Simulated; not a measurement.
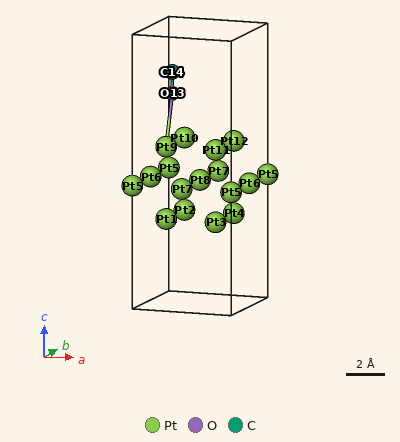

**Figure 1.** The structure as given in the input (ball-and-stick view of the cell of the calculation, with the vacuum cut short, seen slightly off an axis; atoms are numbered from 1 in the order of the input).

# Two runs on Pt$_{12}$CO

System: Pt$_{12}$CO (slab, 14 atoms in the cell).
Method of the first run: DFT PBE+D3(BJ), scalar-relativistic, plane waves, PAW, PAW set soft_1, no spin polarisation.

The structure derives from an entry of the Crystallography Open Database. Text and figures count atoms from 1; the logs count them from 0 in places.

## Input file, the first run
```yaml
crystal:
  lattice:
    - [5.5555401168, 0.0, 0.0]
    - [0.0, 5.5555401168, 0.0]
    - [0.0, 0.0, 22.6346889238]
  atoms:
    - { symbol: Pt, position: [0.25, 0.25, 0.1767199016] }
    - { symbol: Pt, position: [0.25, 0.75, 0.1767199016] }
    - { symbol: Pt, position: [0.75, 0.25, 0.1767199016] }
    - { symbol: Pt, position: [0.75, 0.75, 0.1767199016] }
    - { symbol: Pt, position: [0.0, 0.0, 0.2625429564] }
    - { symbol: Pt, position: [0.0, 0.5, 0.2625429564] }
    - { symbol: Pt, position: [0.5, 0.0, 0.2625429564] }
    - { symbol: Pt, position: [0.5, 0.5, 0.2625429564] }
    - { symbol: Pt, position: [0.25, 0.25, 0.3483453627] }
    - { symbol: Pt, position: [0.25, 0.75, 0.3483453627] }
    - { symbol: Pt, position: [0.75, 0.25, 0.3483453627] }
    - { symbol: Pt, position: [0.75, 0.75, 0.3483453627] }
    - { symbol: O, position: [0.25, 0.4166666667, 0.4676312963] }
    - { symbol: C, position: [0.25, 0.4166666667, 0.5184382681] }
basis:
  ecutwfc: 420
kpoints:
  mp_grid: { grid: [5, 5, 1] }
hamiltonian:
  xc: pbe
  pseudopotentials: { kind: paw, paw: { folder: soft_1 } }
  dispersion: d3bj
scf:
  occupations: { method: gaussian, width: 0.1 }
output:
  forces: true
  eigenvalues: true
efield:
  axis: 3
  dipole_correction: true
  ramp_width: 0.04
```

Command:
```bash
dft run input.yaml --threads 4 --pin off --max-ram 12288MiB --backend cpu --events-out ev --progress --plain --runs-dir out
```

Hardware: 4 threads of Arm Neoverse V2, 24 GiB of memory available, shared host.

## Output, shortened to warnings, some set-up lines, iterations and results (the first run)
```
Basis set: ecut = 420 eV, 13655 PW (Γ), exchange–correlation on 80×80×320 points (8 copies of the dense FFT grid, shifted against one another)
Symmetry: 2 space group operations
k-points: 9 of 25 (time reversal used)
Initial density: superposition of atomic densities (neutral atoms: chi_scale 0, normalization atom)
[...]
SCF iter   1: F=—  HF=-151116.572411 eV  |F-HF|=—  |Δ(HF+E_count)|=         —  Δρ=5.17e-2  dr2=1.93e1  ethr=3.10e-3  p=0.000 e·Å  D=4.76e-6 V/Å  ΔV_dip=-0.00 eV  …
SCF iter   2: F=—  HF=-151116.062533 eV  |F-HF|=—  |Δ(HF+E_count)|=   5.10e-1  Δρ=4.76e-2  dr2=1.69e1  ethr=3.10e-3  p=0.218 e·Å  D=5.65e-2 V/Å  ΔV_dip=-1.28 eV  …
SCF iter   3: F=—  HF=-151112.566635 eV  |F-HF|=—  |Δ(HF+E_count)|=    3.50e0  Δρ=2.13e-2  dr2=3.51e0  ethr=3.10e-3  p=-0.102 e·Å  D=-2.64e-2 V/Å  ΔV_dip=0.60 eV  …
SCF iter   4: F=—  HF=-151111.924102 eV  |F-HF|=—  |Δ(HF+E_count)|=   6.43e-1  Δρ=6.58e-3  dr2=4.36e-1  ethr=1.55e-3  p=0.039 e·Å  D=1.01e-2 V/Å  ΔV_dip=-0.23 eV  …
SCF iter   5: F=—  HF=-151111.895862 eV  |F-HF|=—  |Δ(HF+E_count)|=   2.82e-2  Δρ=3.13e-3  dr2=2.60e-1  ethr=1.93e-4  p=0.028 e·Å  D=7.26e-3 V/Å  ΔV_dip=-0.16 eV  …
SCF iter   6: F=—  HF=-151111.885208 eV  |F-HF|=—  |Δ(HF+E_count)|=   1.07e-2  Δρ=1.96e-3  dr2=5.67e-2  ethr=1.15e-4  p=0.035 e·Å  D=9.05e-3 V/Å  ΔV_dip=-0.20 eV  …
SCF iter   7: F=—  HF=-151111.882854 eV  |F-HF|=—  |Δ(HF+E_count)|=   2.35e-3  Δρ=5.39e-4  dr2=3.27e-3  ethr=2.51e-5  p=0.028 e·Å  D=7.16e-3 V/Å  ΔV_dip=-0.16 eV  …
SCF iter   8: F=—  HF=-151111.882868 eV  |F-HF|=—  |Δ(HF+E_count)|=   1.40e-5  Δρ=1.50e-4  dr2=1.71e-4  ethr=1.45e-6  p=0.032 e·Å  D=8.24e-3 V/Å  ΔV_dip=-0.19 eV  …
SCF iter   9: F=—  HF=-151111.882946 eV  |F-HF|=—  |Δ(HF+E_count)|=   7.72e-5  Δρ=5.65e-5  dr2=4.19e-5  ethr=7.56e-8  p=0.031 e·Å  D=8.10e-3 V/Å  ΔV_dip=-0.18 eV  …
SCF iter  10: F=—  HF=-151111.882539 eV  |F-HF|=—  |Δ(HF+E_count)|=   4.07e-4  Δρ=2.19e-5  dr2=5.72e-6  ethr=1.85e-8  p=0.032 e·Å  D=8.17e-3 V/Å  ΔV_dip=-0.18 eV  …
SCF iter  11: F=—  HF=-151111.882539 eV  |F-HF|=—  |Δ(HF+E_count)|=   1.36e-7  Δρ=5.25e-6  dr2=2.20e-7  ethr=2.53e-9  p=0.031 e·Å  D=8.16e-3 V/Å  ΔV_dip=-0.18 eV  …
SCF iter  12: F=-151111.882539 eV  HF=-151111.882539 eV  |F-HF|=9.07e-8  |Δ(HF+E_count)|=   1.58e-7  Δρ=2.06e-6  dr2=4.75e-8  ethr=4.42e-11  p=0.031 e·Å  D=8.16e-3 V/Å  …
SCF 1 converged in 12 iterations: F = -151111.882539 eV  dr2 = 4.75e-8
SCF converged after 12 iterations
Free energy (F): -151111.882539 eV
Harris-Foulkes:  -151111.882539 eV  (|F-HF|=9.07e-8)
Internal energy: -151111.770573 eV  (E = F + TS)
E sigma→0 (E₀):  -151111.826556 eV
Entropy (-TS):   -0.111967 eV (-7.998 meV/atom)
Fermi energy:    2.217497 eV
Dipole field:    D = 0.008177 V/Å  (p = 0.031567 e·Å, saw-weighted, corrected)
Work function:   Φ+ = 5.5261 eV   Φ− = 5.7111 eV
Levels:          The Fermi level and band energies are counted from a zero that moves with the ramp; work functions are not
--- Per-component energies (eV) ---
  E_band       = -6091.000653
  E_kinetic    = 7394.436260
  E_local      = -309797.344006  (includes V_loc(G=0)·N_el)
  E_nonlocal   = 2527.329447
  E_hartree    = 150512.454479
  E_xc         = -2889.153691
  E_vxc        = -3381.318061  (∫ρ·V_xc dr)
  E_paw        = -114068.927607  (= ΣΔE_a)
  E_vpaw       = -3862.185735  (= ΣTr[D̂ρ^β])
  E_aug_tail   = 0.014528  (compensation charges beyond the density's cutoff)
  E_efield     = 0.000129  (sawtooth field / dipole correction)
  E_vefield    = 3.140150  (∫n·V_field dr)
  E_ewald      = 115215.362262
  E_disp       = -5.942374  (pairwise vdW)
  E_smearing   = -0.111967  (= −TS)
  E_closure    = 0.000000  (closes the sum)
  Σ components = -151111.882539   (vs F -151111.882539, Δ=0.00e0)
--- Forces (eV/Å), atoms counted from 1 ---
  atom   1  Pt     0.00000000     0.01401516    -0.00888309
  atom   2  Pt     0.00000000    -0.01424915     0.00870054
  atom   3  Pt     0.00000000     0.00752439     0.01476013
  atom   4  Pt     0.00000000     0.00159200    -0.00659141
  atom   5  Pt     0.00959724     0.00791517    -0.01756746
  atom   6  Pt    -0.00337829     0.00168395    -0.00592915
  atom   7  Pt    -0.00959724     0.00791517    -0.01756746
  atom   8  Pt     0.00337829     0.00168395    -0.00592915
  atom   9  Pt     0.00000000    -0.13432787    -0.16419304
  atom  10  Pt     0.00000000     0.09433233    -0.09250213
  atom  11  Pt     0.00000000     0.00127080    -0.02370218
  atom  12  Pt     0.00000000    -0.00207610    -0.00155272
  atom  13  O      0.00000000     0.02125928     1.71100440
  atom  14  C      0.00000000    -0.00853914    -1.38995808
  max |Σ_I F_I| component: 8.92e-5 eV/Å
```

The input of the second run differs as follows (lines with − go, lines with + come):
```diff
-    - { symbol: O, position: [0.25, 0.4166666667, 0.4676312963] }
-    - { symbol: C, position: [0.25, 0.4166666667, 0.5184382681] }
+    - { symbol: O, position: [0.25, 0.25, 0.4676312963] }
+    - { symbol: C, position: [0.25, 0.25, 0.5184382681] }
```

What does this change do to the results?

With the same functional and potentials, the second run lies 0.8 meV per atom higher. The largest force goes from 1.711 to 1.751 eV/Å. The work function goes from 5.53 to 5.42 eV. The SCF takes 13 iterations against 12. The irreducible k-points go from 9 to 6. On the same kind of shared host the second run took about 0.58 times as long.

## Output, shortened to warnings, some set-up lines, iterations and results (the second run)
```
Basis set: ecut = 420 eV, 13655 PW (Γ), exchange–correlation on 80×80×320 points (8 copies of the dense FFT grid, shifted against one another)
Symmetry: 8 space group operations
k-points: 6 of 25
Initial density: superposition of atomic densities (neutral atoms: chi_scale 0, normalization atom)
[...]
SCF iter   1: F=—  HF=-151116.529128 eV  |F-HF|=—  |Δ(HF+E_count)|=         —  Δρ=5.16e-2  dr2=1.91e1  ethr=3.10e-3  p=0.000 e·Å  D=4.76e-6 V/Å  ΔV_dip=-0.00 eV  …
SCF iter   2: F=—  HF=-151115.824519 eV  |F-HF|=—  |Δ(HF+E_count)|=   7.05e-1  Δρ=4.54e-2  dr2=1.58e1  ethr=3.10e-3  p=0.247 e·Å  D=6.39e-2 V/Å  ΔV_dip=-1.45 eV  …
SCF iter   3: F=—  HF=-151112.483544 eV  |F-HF|=—  |Δ(HF+E_count)|=    3.34e0  Δρ=2.01e-2  dr2=3.13e0  ethr=3.10e-3  p=-0.067 e·Å  D=-1.75e-2 V/Å  ΔV_dip=0.40 eV  …
SCF iter   4: F=—  HF=-151111.921974 eV  |F-HF|=—  |Δ(HF+E_count)|=   5.62e-1  Δρ=6.94e-3  dr2=4.70e-1  ethr=1.38e-3  p=0.066 e·Å  D=1.70e-2 V/Å  ΔV_dip=-0.39 eV  …
SCF iter   5: F=—  HF=-151111.883101 eV  |F-HF|=—  |Δ(HF+E_count)|=   3.89e-2  Δρ=3.08e-3  dr2=2.46e-1  ethr=2.08e-4  p=0.046 e·Å  D=1.20e-2 V/Å  ΔV_dip=-0.27 eV  …
SCF iter   6: F=—  HF=-151111.873231 eV  |F-HF|=—  |Δ(HF+E_count)|=   9.87e-3  Δρ=1.90e-3  dr2=5.11e-2  ethr=1.09e-4  p=0.052 e·Å  D=1.36e-2 V/Å  ΔV_dip=-0.31 eV  …
SCF iter   7: F=—  HF=-151111.870942 eV  |F-HF|=—  |Δ(HF+E_count)|=   2.29e-3  Δρ=5.04e-4  dr2=3.07e-3  ethr=2.26e-5  p=0.048 e·Å  D=1.25e-2 V/Å  ΔV_dip=-0.28 eV  …
SCF iter   8: F=—  HF=-151111.871054 eV  |F-HF|=—  |Δ(HF+E_count)|=   1.12e-4  Δρ=1.42e-4  dr2=1.54e-4  ethr=1.36e-6  p=0.051 e·Å  D=1.31e-2 V/Å  ΔV_dip=-0.30 eV  …
SCF iter   9: F=—  HF=-151111.871151 eV  |F-HF|=—  |Δ(HF+E_count)|=   9.75e-5  Δρ=4.85e-5  dr2=3.15e-5  ethr=6.79e-8  p=0.050 e·Å  D=1.29e-2 V/Å  ΔV_dip=-0.29 eV  …
SCF iter  10: F=—  HF=-151111.870740 eV  |F-HF|=—  |Δ(HF+E_count)|=   4.11e-4  Δρ=1.82e-5  dr2=4.85e-6  ethr=1.40e-8  p=0.050 e·Å  D=1.30e-2 V/Å  ΔV_dip=-0.29 eV  …
SCF iter  11: F=—  HF=-151111.870740 eV  |F-HF|=—  |Δ(HF+E_count)|=   3.31e-7  Δρ=5.60e-6  dr2=3.22e-7  ethr=2.15e-9  p=0.050 e·Å  D=1.29e-2 V/Å  ΔV_dip=-0.29 eV  …
SCF iter  12: F=—  HF=-151111.870740 eV  |F-HF|=—  |Δ(HF+E_count)|=   2.35e-7  Δρ=2.94e-6  dr2=1.08e-7  ethr=4.42e-11  p=0.050 e·Å  D=1.30e-2 V/Å  ΔV_dip=-0.29 eV  …
SCF iter  13: F=-151111.870740 eV  HF=-151111.870740 eV  |F-HF|=1.40e-8  |Δ(HF+E_count)|=   1.05e-7  Δρ=1.04e-6  dr2=1.69e-8  ethr=4.42e-11  p=0.050 e·Å  D=1.29e-2 V/Å  …
SCF 1 converged in 13 iterations: F = -151111.870740 eV  dr2 = 1.69e-8
SCF converged after 13 iterations
Free energy (F): -151111.870740 eV
Harris-Foulkes:  -151111.870740 eV  (|F-HF|=1.40e-8)
Internal energy: -151111.757604 eV  (E = F + TS)
E sigma→0 (E₀):  -151111.814172 eV
Entropy (-TS):   -0.113136 eV (-8.081 meV/atom)
Fermi energy:    2.260729 eV
Dipole field:    D = 0.012939 V/Å  (p = 0.049952 e·Å, saw-weighted, corrected)
Work function:   Φ+ = 5.4189 eV   Φ− = 5.7117 eV
Levels:          The Fermi level and band energies are counted from a zero that moves with the ramp; work functions are not
--- Per-component energies (eV) ---
  E_band       = -6082.939886
  E_kinetic    = 7394.454109
  E_local      = -309812.227991  (includes V_loc(G=0)·N_el)
  E_nonlocal   = 2527.361394
  E_hartree    = 150523.003128
  E_xc         = -2889.164782
  E_vxc        = -3381.343094  (∫ρ·V_xc dr)
  E_paw        = -114068.932926  (= ΣΔE_a)
  E_vpaw       = -3862.164561  (= ΣTr[D̂ρ^β])
  E_aug_tail   = 0.014497  (compensation charges beyond the density's cutoff)
  E_efield     = 0.000323  (sawtooth field / dipole correction)
  E_vefield    = 4.969244  (∫n·V_field dr)
  E_ewald      = 115219.676190
  E_disp       = -5.941546  (pairwise vdW)
  E_smearing   = -0.113136  (= −TS)
  E_closure    = -0.000000  (closes the sum)
  Σ components = -151111.870740   (vs F -151111.870740, Δ=0.00e0)
--- Forces (eV/Å), atoms counted from 1 ---
  atom   1  Pt     0.00000000     0.00000000    -0.01852073
  atom   2  Pt     0.00000000     0.00000000     0.02367670
  atom   3  Pt    -0.00000000     0.00000000     0.02367670
  atom   4  Pt     0.00000000     0.00000000    -0.03109937
  atom   5  Pt     0.00621960     0.00621960    -0.02145038
  atom   6  Pt     0.00621960    -0.00621960    -0.02145038
  atom   7  Pt    -0.00621960     0.00621960    -0.02145038
  atom   8  Pt    -0.00621960    -0.00621960    -0.02145038
  atom   9  Pt    -0.00000000     0.00000000    -0.18966550
  atom  10  Pt     0.00000000     0.00000000    -0.04113468
  atom  11  Pt     0.00000000     0.00000000    -0.04113468
  atom  12  Pt     0.00000000     0.00000000     0.00732963
  atom  13  O     -0.00000000     0.00000000     1.75055061
  atom  14  C      0.00000000     0.00000000    -1.39790862
  max |Σ_I F_I| component: 3.14e-5 eV/Å
```

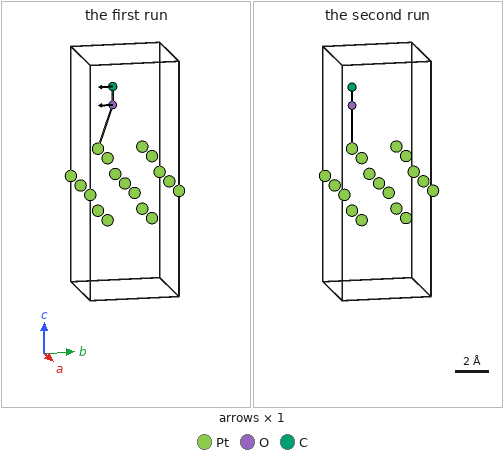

**Figure 2.** The two input geometries at one scale (ball-and-stick view of the cell of the calculation, with the vacuum cut short, seen slightly off an axis). The black arrows on the first give the shifts of the atoms relative to the cell, at true length. The largest moves, 0.93 Å, are those of O and C atoms. Largest moves by element: O 0.93 Å, C 0.93 Å. Pt stays in place. The lattice vectors keep their values. Among the contacts that change: O–Pt 2.854 → 2.700 Å.

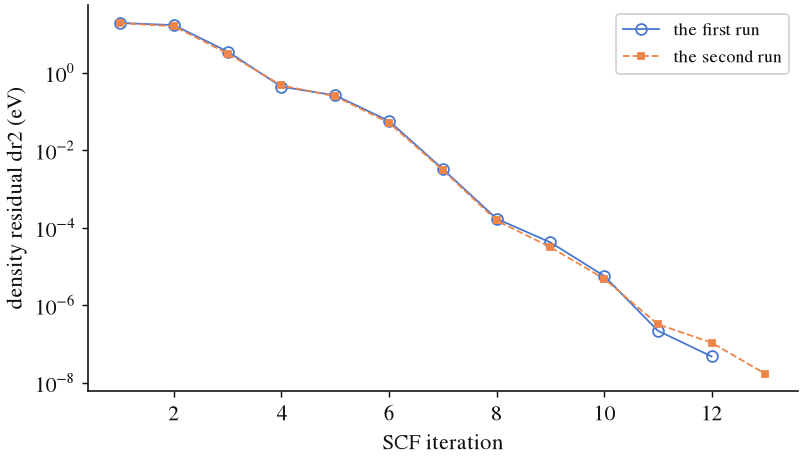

**Figure 3.** Convergence of the two runs: density residual dr2 against the SCF iteration. The first run takes 12 iterations in all, and the second run takes 13.

## The two runs side by side

| quantity | the first run | the second run |
| --- | --- | --- |
| outcome | converged | converged |
| free energy per atom (eV) | −10793.7059 | −10793.7051 |
| energy per atom, smearing taken to zero (eV) | −10793.7019 | −10793.7010 |
| gap on the mesh (eV) | 0.00 | 0.00 |
| work function (eV) | 5.53 | 5.42 |
| largest force (eV/Å) | 1.711 | 1.751 |
| SCF iterations | 12 | 13 |
| irreducible k-points | 9 | 6 |
| plane waves at Γ | 13655 | 13655 |
| wall time (shared host) | 33 s | 19 s |

For both runs: Spin–orbit coupling is left out, which matters for Pt.
